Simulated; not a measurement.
# SiO2 (P3_221): H_O, q = −1, part 2 of 2

One charge state (−1) of a hydrogen on a lattice site in SiO2 (P3_221), run in a cell of 72 host atoms with 1 O taken out and 1 H put in.

Plane-wave PAW DFT, PBEsol; relaxation and single points of a defect supercell at fixed charge in a uniform background.

So far: Starting point; Relaxation, PBEsol.

**2. Relaxation, PBEsol (continued)**

Level of this step: plane-wave PAW DFT, PBEsol; relaxation of all atoms of a defect supercell at fixed charge in a uniform background; PAW set soft_1.

The steps of the relaxation (22 of 28):

```
step  energy less that of the first step (eV)  largest force component (eV/Å)
   1                                   0.0000                          3.6569
   2                                  -2.3950                          2.3288
   4                                  -4.4667                          0.5776
   5                                  -4.6282                          0.4847
   6                                  -4.6971                          0.3620
   7                                  -4.7808                          0.5190
   9                                  -4.8218                          0.2519
  10                                  -4.8374                          0.2472
  11                                  -4.8490                          0.1091
  13                                  -4.9128                          0.3289
  14                                  -4.9687                          0.5016
  15                                  -5.0664                          0.7130
  16                                  -5.2511                          1.0686
  18                                  -5.6378                          0.8158
  19                                  -5.7688                          0.5188
  20                                  -5.8762                          0.3347
  22                                  -5.9350                          0.1486
  23                                  -5.9374                          0.1049
  24                                  -5.9292                          0.2796
  25                                  -5.9420                          0.1342
  27                                  -5.9449                          0.0274
  28                                  -5.9452                          0.0122
```

Relaxation step 24 was tried and not accepted.

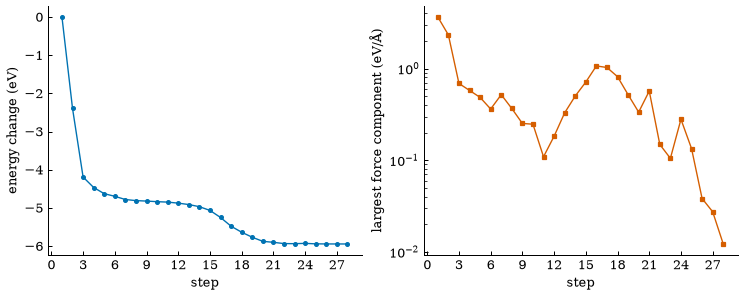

Energy and largest force along the relaxation.

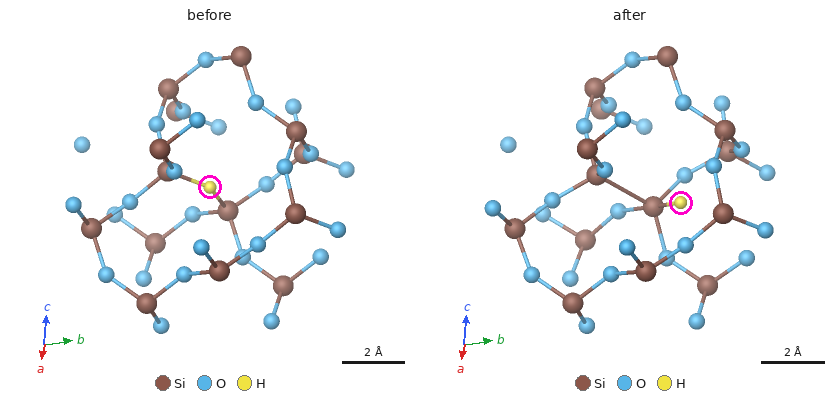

Before and after: the atoms that start within 5 Å of the centre. H5, which moves most, is ringed if it is among them. Bonds to atoms that aren't drawn are left out.

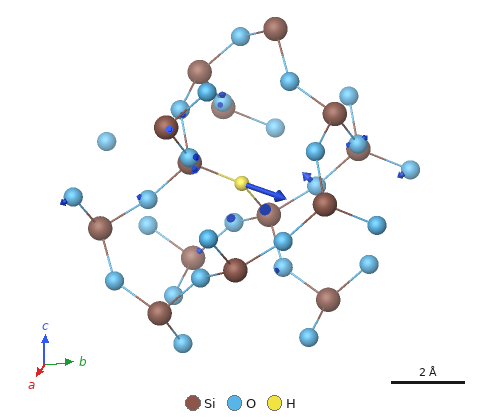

Displacements in the relaxation from the typed sites near the centre, scaled, the mean shift taken out; the longest in the cell stands for 1.57 Å. Bonds to atoms that aren't drawn are left out.

The atoms that moved most (Å, from the sites as typed, ahead of the random displacement, the mean shift of all atoms taken out):

```
atom      dx      dy      dz  length
  H5   0.534   1.461  -0.175   1.566
Si21   0.419  -0.050   0.304   0.520
 O25   0.080  -0.301   0.301   0.434
  O4   0.236  -0.040   0.191   0.306
Si11  -0.153   0.089  -0.207   0.273
 O23   0.049  -0.206  -0.134   0.250
 O51  -0.208  -0.052  -0.117   0.244
 O44  -0.021   0.154   0.170   0.231
```

The largest force component ends at 0.0122 eV/Å, within the tolerance of 0.02 eV/Å. The energy fell by 5.95 eV, counted from the randomly displaced start.

Neighbours of H5 at the end:

```
atom  distance (Å)
Si21         1.541
 O27         2.321
 O25         2.340
 O35         2.613
 O61         2.617
 O69         2.677
 O58         2.824
Si11         2.837
```

Among the bonds that opened: H5–Si11 1.62 to 2.84 Å.

Among the atoms that came to bonding distance: Si11–Si21 2.45 Å (from 3.08).

**3. Single point**

Defect states can disperse in a cell of this size, so the energy is taken again at a 2×2×2 shifted mesh, on the relaxed structure. This run also reports how far each state near the gap is spread.

The sampling is now a 2×2×2 shifted mesh.

Contents of qm1.point/input.yaml:

```yaml
crystal:
  checkpoint: "../qm1.relax.run"
  host: checkpoint
total_charge: -1
basis:
  ecutwfc: 420
  xc_grid: 2
hamiltonian:
  xc: pbesol
  pseudopotentials: { kind: paw, paw: { folder: soft_1 }, xc_functional: pbe }
kpoints:
  mp_grid: { grid: [2, 2, 2], shift: [0.5, 0.5, 0.5] }
scf:
  occupations: { method: fermi_dirac, width: 0.01 }
  max_iter: 60
output:
  forces: true
  eigenvalues: true
  charged_corrections:
    epsilon: [2.49, 2.49, 2.52]
    static_epsilon: [4.63, 4.63, 4.85]
    defect_position: [0.293754, 0.427321, 0.440657]
  eigenstates: { localisation: true }
  populations: true
  band_densities: [{ bands: [v1, v1] }, { bands: [c1, c1] }]
  write_density: true
  write_potential: true
  volumetric_format: npy
checkpoint:
  read: "../qm1.relax.run"
  write: "../qm1.point.run"
  compress: false
  write_wavefunctions: false
  write_every: 100000
```

Started as:

```sh
$ dft run input.yaml --threads 4 --pin off --max-ram 7536MiB --backend cpu --events-out ev --progress --plain --runs-dir out
```

Numbers of over 12 decimals in the logs are rounded to 6 here.

The log of the run:

```text
[...]
crystal.checkpoint: the structure is that of <dir>, a `relax` run, at its step 28: its result, under pbesol at a charge of -1 e; 72 atoms read, 0 with a starting moment; crystal.structure_sha256 for this input is
[...]
Crystal: 72 atoms, lattice volume = 923.038 Å³
Basis set: ecut = 420 eV, 18049 PW (Γ), exchange–correlation on 144×144×150 points (8 copies of the dense FFT grid, shifted against one another)
Bands: 262, of which v1, the nominal top of the filled ones, is band 190 counted from 1 (189 counted from 0)
Symmetry: 1 space group operations
[...]
k-points: 4 of 8 (time reversal used)
[...]
Stability of the state it starts from, as read at its close in the unpolarized treatment: not read negative (Ritz values of 1 − χ₀K, real part plus size of imaginary part, from 1.1 to 1.3, by its mixing steps under no symmetry)
[...]
iter 1 solved again at ethr=4.11e-7 eV; its pass at ethr=3.10e-3 eV (dr2=1.56e-3 eV) is discarded
[...]
SCF iter   5: F=-41364.015448 eV  HF=-41364.015448 eV  |F-HF|=1.49e-8  |Δ(HF+E_count)|=   5.91e-8  Δρ=2.15e-6  dr2=3.14e-8  ethr=2.63e-11  ⟨swp⟩=13.8  Hψ=7869  notcnv=0
SCF 1 converged in 5 iterations: F = -41364.015448 eV  dr2 = 3.14e-8
[...]
SCF converged after 5 iterations
Free energy (F): -41364.015448 eV
[...]
Internal energy: -41364.015448 eV  (E = F + TS)
E sigma→0 (E₀):  -41364.015448 eV
Fermi energy:    6.553219 eV
[...]
--- Forces (eV/Å), atoms counted from 1 ---
  atom   1  Si     0.00250292    -0.00741406     0.00371735
  atom   2  Si    -0.00158181    -0.00430565     0.00250105
  [... 1 atom left out ...]
  atom   4  O     -0.00519985     0.00692645     0.00976353
  atom   5  H      0.00535626     0.00142048    -0.01063091
  [... 1 atom left out ...]
  atom   7  O      0.00494331    -0.00874874    -0.00001366
  [... 3 atoms left out ...]
  atom  11  Si    -0.00709603     0.00423615    -0.01125877
  [... 3 atoms left out ...]
  atom  15  O     -0.00021488    -0.00363568     0.00124305
  [... 1 atom left out ...]
  atom  17  O     -0.00331185     0.00554414    -0.00192935
  [... 3 atoms left out ...]
  atom  21  Si     0.00162601    -0.00588227    -0.00346921
  [... 3 atoms left out ...]
  atom  25  O     -0.01393348     0.00540413     0.00348958
  [... 1 atom left out ...]
  atom  27  O      0.01609664     0.00482827     0.00146610
  [... 8 atoms left out ...]
  atom  36  O      0.00467830    -0.00405482     0.00472984
  [... 36 atoms left out ...]
  max |Σ_I F_I| component: 5.12e-5 eV/Å
[...]
F Makov-Payne    = n/a  (the rows are of the electrons' constant alone; dft place-levels tells what screens the charge)
[...]
--- Band table (eV) ---
[...]
[... further k-points left out ...]
--- Löwdin populations: 72 sites ---
  site symbol       q [e]
     0     Si      2.3320
     1     Si      2.3040
  [... 1 atom left out ...]
     3      O      6.7540
     4      H      1.2218
  [... 1 atom left out ...]
     6      O      6.7411
  [... 3 atoms left out ...]
    10     Si      2.7871
  [... 3 atoms left out ...]
    14      O      6.7386
  [... 1 atom left out ...]
    16      O      6.7430
  [... 3 atoms left out ...]
    20     Si      2.9031
  [... 3 atoms left out ...]
    24      O      6.7400
  [... 1 atom left out ...]
    26      O      6.7461
  [... 8 atoms left out ...]
    35      O      6.7448
  [... 36 atoms left out ...]
  spilling = 0.013858 (of n_electrons = 380.000000)
--- Band densities, each state counted as filled ---
  window                                       electrons  max residual (eV)  cut levels
  bands: [v1, v1]                               2.000000             2.3e-9           0
  bands: [c1, c1]                               2.000000             1.6e-4           0
```

It took 75 s on 4 threads of Arm Neoverse V1, shared host; peak memory 4.2 GiB; 5 min of CPU time.

The column dr2 measures how far the density is from self-consistency, as an energy; F and HF (Harris–Foulkes) agree once it is small.

Under PBEsol at a 2×2×2 shifted mesh the largest force component on this structure is 0.02 eV/Å.

From eigenstates.tsv, first k-point; energies on the run's zero. The participation number counts the atoms that a state is spread over, of 72; bands count from 0.

```
spin  band  energy (eV)  occupation  participation  largest share on  share
both   184        2.180        2.00            9.7               O17   0.22
both   185        2.236        2.00           10.8               O25   0.24
both   186        2.396        2.00            8.0                O4   0.29
both   187        2.471        2.00            3.8                O4   0.49
both   188        2.694        2.00            9.1               O27   0.21
both   189        4.809        2.00            5.5                H5   0.34
both   190        8.714        0.00           57.9              Si11   0.04
both   191        8.833        0.00           17.4              Si11   0.15
both   192        9.315        0.00           55.1               O32   0.03
both   193        9.575        0.00           56.2               O14   0.03
both   194        9.660        0.00           59.5               O67   0.03
```

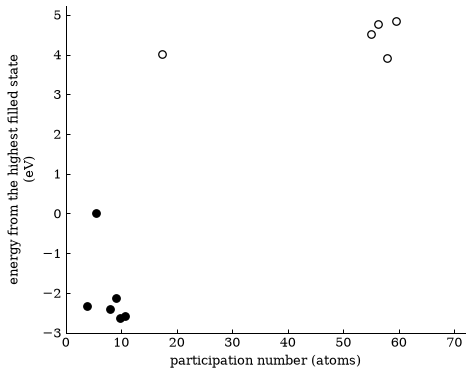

States next to the filling edge at the first k-point: energy against spread. Filled marks are occupied, open marks empty.

Under PBEsol at the first k-point of a 2×2×2 shifted mesh, the highest filled state is spread over 5 of 72 atoms, and the lowest empty one, 3.91 eV above it, is spread over 58 of 72 atoms.

Valence electrons by atom (Löwdin), nearest atoms first, with the excess over far atoms of the same element, which can also hold differences between inequivalent host sites (the log counts sites from 0):

```
atom  distance from the centre (Å)  electrons  excess
Si21                          1.16      2.903   0.600
Si11                          1.42      2.787   0.484
  H5                          1.57      1.222       -
 O25                          2.33      6.740  -0.006
  O4                          2.38      6.754   0.008
 O17                          2.43      6.743  -0.003
 O15                          2.57      6.739  -0.007
 O27                          2.67      6.746   0.000
```

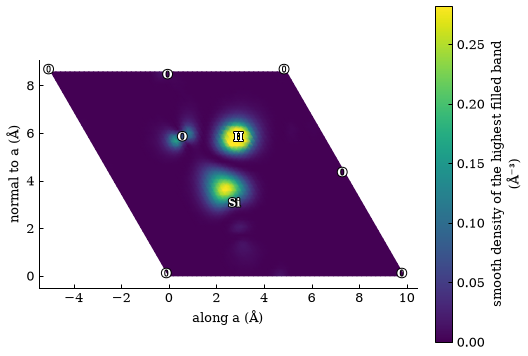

Smooth density of the highest filled band in the ab plane at fractional z = 0.441, through the centre, with atoms of H and Si and O within 0.45 Å of it.

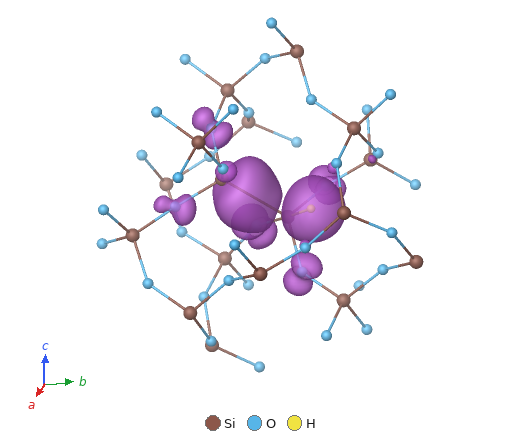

Surface of smooth density of the highest filled band = 0.035 Å⁻³, which holds about 70 % of the integral of its size. Atoms within 5.5 Å of the centre are drawn. Bonds to atoms that aren't drawn are left out.

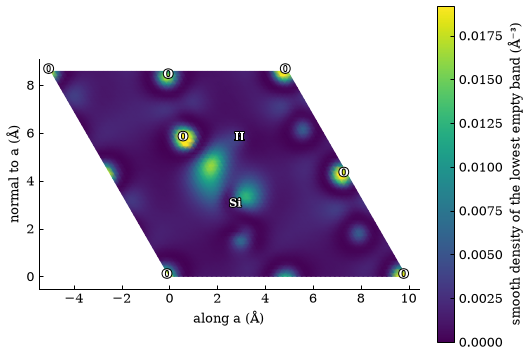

Smooth density of the lowest empty band in the ab plane at fractional z = 0.441, through the centre, with atoms of H and Si and O within 0.45 Å of it.

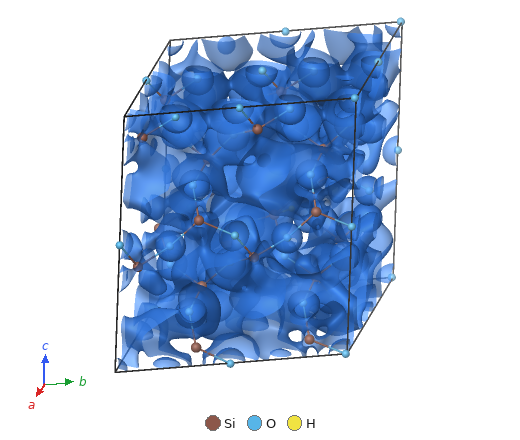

Surface of smooth density of the lowest empty band = 0.0019 Å⁻³, which holds about 70 % of the integral of its size. Bonds to atoms that aren't drawn are left out.

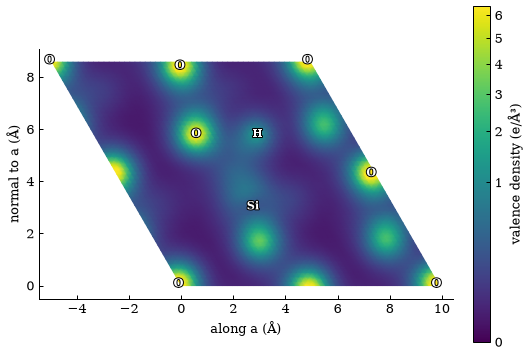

Valence density in the ab plane at fractional z = 0.441, through the centre, with atoms of H and Si and O within 0.45 Å of it. It is the smooth field of the valence electrons, not physical close to the nuclei. The colour scale is stretched toward low values.

From the caveats of place-levels on the PBEsol run of this state at a 2×2×2 shifted mesh, each cut to its opening words:

- charge −1: it parts from the run at its places by a charge that spreads by about 1.6 Å along one vector (1.5 Å or more is wide), by its potential at epsilon [2.49, 2.49, [...]
- charge −1: its displacements don't fall off away from the defect: farther atoms stand 0.071 Å off the host's places

**4. Summary of results**

- charge: −1
- total moment: none, the run has no spin polarisation
- energy gained in the first finished relaxation of this state as set up: 5.95 eV, from the randomly displaced start
- largest displacement from the ideal sites: 1.57 Å
- neighbours of H5: Si 1.54, O 2.32, O 2.34, O 2.61, O 2.62, O 2.68 Å
- move of H5 off its site: 1.57 Å
- highest filled state at the first k-point: spread over 5 of 72 atoms
- lowest empty state at the first k-point: 3.91 eV above it, spread over 58 of 72 atoms

At charge −1 the cell relaxes by 5.95 eV from its start (a figure that depends in part on that start) in its first finished relaxation; after the last one (PBEsol) atoms stand up to 1.57 Å from the ideal sites; at the first k-point the highest filled state is spread over 5 of 72 atoms and the lowest empty one lies 3.91 eV above it. place-levels (PBEsol) holds charge −1 at 0 μB, and puts (0/−1) at 3.78 eV above the valence top, with a gap of 5.72 eV. The energy fell by 5.945 eV from the randomly displaced start; against the sites as typed, H5 ends farthest off, by 1.57 Å, once the mean shift is taken out. H5 ends 1.57 Å from where it was put, so the defect's name tells the start alone. Against a neutral run at the same places, place-levels reads the difference in charge as wide (1.58 Å where it is widest against the cell, wide from 1.48 Å); the carrier so read can be that of either run. Keep in mind: PBEsol makes the gap too small and tends to spread out bound carriers.

[Logs are printed without paths, hosts, clocks, repeated set-up lines and the standing remarks that a program may print on its own settings, such as how far it seeks lower states.]

[Hosts, paths, dates, database ids (printed as entryN), source tags and the programs' standing remarks are cut or masked in the printed files.]

[A defect's name tells the site on which it was built; relaxed atoms can leave that site.]

[For some hosts the program warned that the k-mesh of the response run may be too coarse for force constants and the static dielectric constant; such warnings are not shown here.]
